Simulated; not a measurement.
## Run report: NiS₂ (charge +1), single-point calculation

- system: NiS₂, charge +1, multiplicity 2
- method: UKS PBE0-D4/def2-TZVP

The geometry comes from this level: PBE0-D4/def2-TZVP.

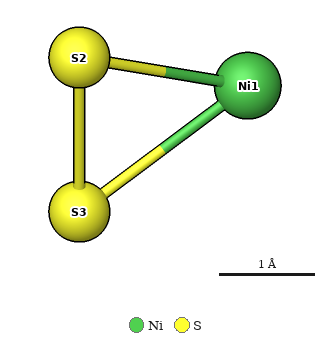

Figure 1. The structure (ball-and-stick view, seen at a tilt; atoms are numbered from 1 in the order of the input). Sticks mark near contacts. Bond lengths as drawn: Ni–S 2.22 Å and S–S 1.97 Å.

## Results in brief

| quantity | value |
| --- | --- |
| outcome | converged |
| total energy | −62693.5960 eV |
| mean-field energy | −62693.5145 eV |
| dispersion energy | −0.0815 eV |
| ⟨S²⟩ | 1.704 |
| SCF solution under orbital rotations | stable |
| HOMO (either spin) | −12.51 eV |
| LUMO (either spin) | −9.46 eV |
| hardware | 4 threads of Arm Neoverse V1, 23 GiB of memory available, shared host |
| wall time | 3.7 s (CPU time 14 s) |
| peak memory | 0.34 GiB |

⟨S²⟩ is 1.70 against 0.75 for a pure state: the solution is spin-contaminated.

## Input
```yaml
crystal:
  periodic: [false, false, false]
  atoms:
    - {symbol: Ni, position_ang: [-0.412572, 0.162374, -1.250759]}
    - {symbol: S, position_ang: [-0.722960, -0.238149, 0.911521]}
    - {symbol: S, position_ang: [1.135533, 0.075785, 0.339238]}
basis:
  gaussian: {orbitals: def2-TZVP, initial_orbitals: start.molden}
total_charge: 1
magnetization: {spin_polarized: true, initial_magnetization: 1}
hamiltonian: {xc: pbe0, dispersion: d4}
scf: {omitted_lower_state_checks: [starts]}
output: {orbitals: {seedname: orbitals}}
```

Run as:
```bash
dft run in.yaml --threads 4 --pin off --events-out ev --progress --plain --max-ram 3916MiB
```

## Output
```
Functional definition: PBE0
  name "PBE0"
  cite "Adamo & Barone, J. Chem. Phys. 110, 6158 (1999) doi:10.1063/1.478522"
  cite "Perdew, Burke & Ernzerhof, Phys. Rev. Lett. 77, 3865 (1996) doi:10.1103/PhysRevLett.77.3865"
  parent pbe
  parameter a = 0.25
  parameter kappa = 0.804
  parameter beta = 0.06672455060314922
  exchange = (1 - a)*pbe_x(kappa = kappa, mu = beta*pi^2/3) + a*exact_x
  correlation = pbe_c(beta = beta)
these checks for a lower state are left out or cut short: starts
877 factors; integrals over basis functions are off by at most 9.2e-4 eV
mean field evaluation 1: about -62693.3234 eV, gradient 5.6e-1 eV
mean field evaluation 2: about -62693.5144 eV, gradient 2.0e-4 eV
mean field evaluation 4: about -62693.5144 eV, gradient 2.0e-5 eV
mean field evaluation 8: about -62693.5144 eV, gradient 2.8e-6 eV
mean field -62693.51444944 eV, -2303.9441608266 hartree, gradient 2.5e-6 eV, S^2 1.703939; 0 other end points of the search recorded, 0 dependent functions left out
reference -62693.51447505 eV, -2303.9441617678 hartree; 30, 29 occupied and 89, 90 virtual orbitals, 877 factors
Total energy: -62693.59597127 eV, -2303.9471566987 hartree
Checks for a lower state left out: starts
```

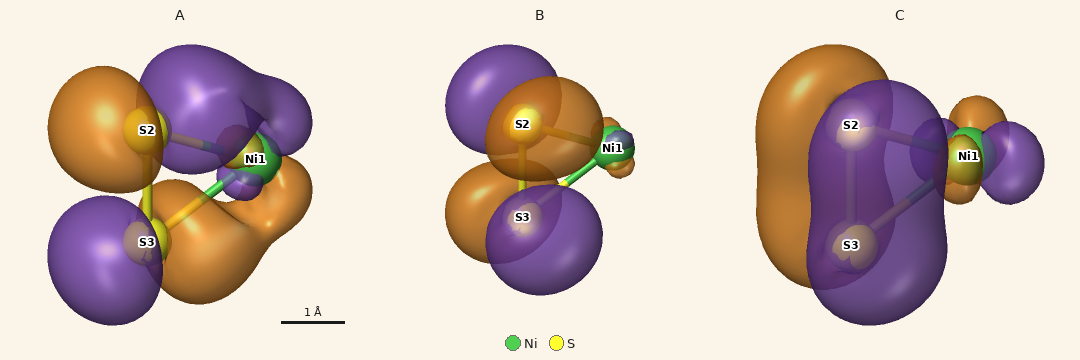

Figure 2. Three frontier orbitals at ±0.1 Å⁻³ᐟ² (orange and purple are the two phases). C is the HOMO−1 (α) (−14.54 eV). A is the HOMO (α) (−12.51 eV). By Hirshfeld shares it lies mainly on S2 (40 %), S3 (40 %) and Ni1 (20 %); it is symmetric in the molecular plane (σ or in-plane lone-pair type). B is the LUMO (α) (−9.45 eV). It lies mainly on S2 (50 %) and S3 (50 %); it changes sign across the molecular plane (π type); π-antibonding (a node) across S2–S3. The HOMO–LUMO gap is 3.06 eV between the orbital energies.

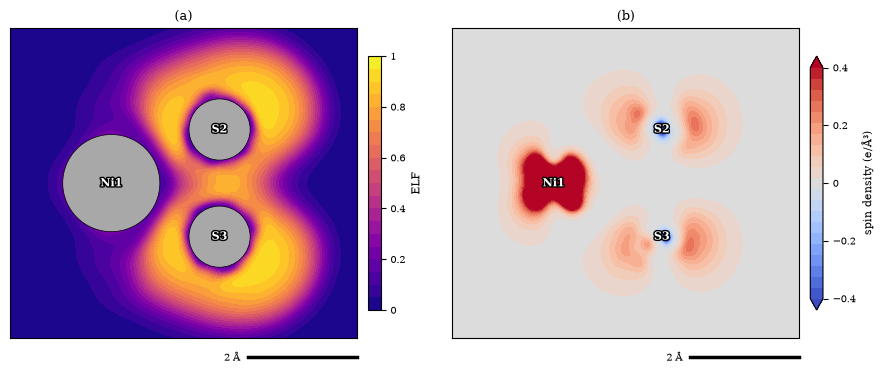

Figure 3. (a) ELF; (b) spin density (α minus β) on the molecular plane. Grey discs, where drawn, cover atomic cores. Atoms in the plane: Ni and S. S–S (1.97 Å): the ELF peaks at about 0.80 between the atoms, as expected for localised, shared-pair bonding. Ni–S (2.22 Å): the ELF peaks at about 0.80 in the valence shell of S, 0.9 Å from its nucleus, and is about 0.45 at the midpoint. The unpaired spin (1 electron) lies mostly on Ni1 (about 1.4), in electrons by Hirshfeld's partition, with opposite, polarisation-induced spin on S2 and S3.

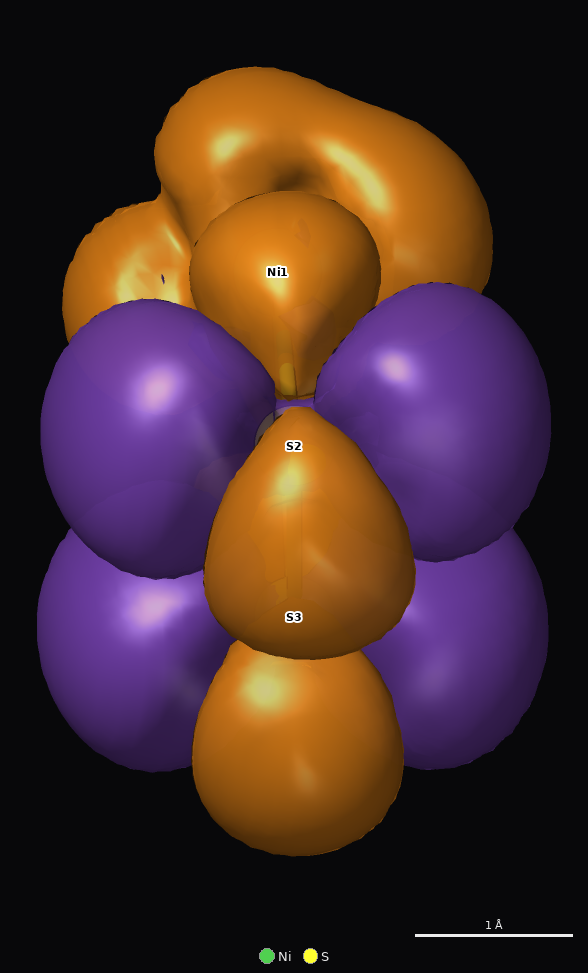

Figure 4. Isosurfaces of the spin density (α minus β) at +0.015 (orange) and −0.015 e/Å³ (purple), seen at an oblique angle. The unpaired spin (1 electron) lies mostly on Ni1 (about 1.4), in electrons by Hirshfeld's partition, with opposite, polarisation-induced spin on S2 and S3.

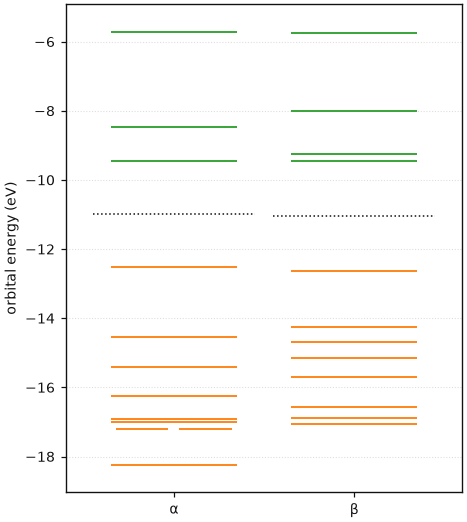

Figure 5. Orbital energies near the frontier for α and β spins; the dotted line parts filled from empty levels, and levels within 0.02 eV of each other stand side by side. α: highest filled −12.51 eV, lowest empty −9.45 eV, 3.06 eV apart; β: highest filled −12.64 eV, lowest empty −9.46 eV, 3.18 eV apart.
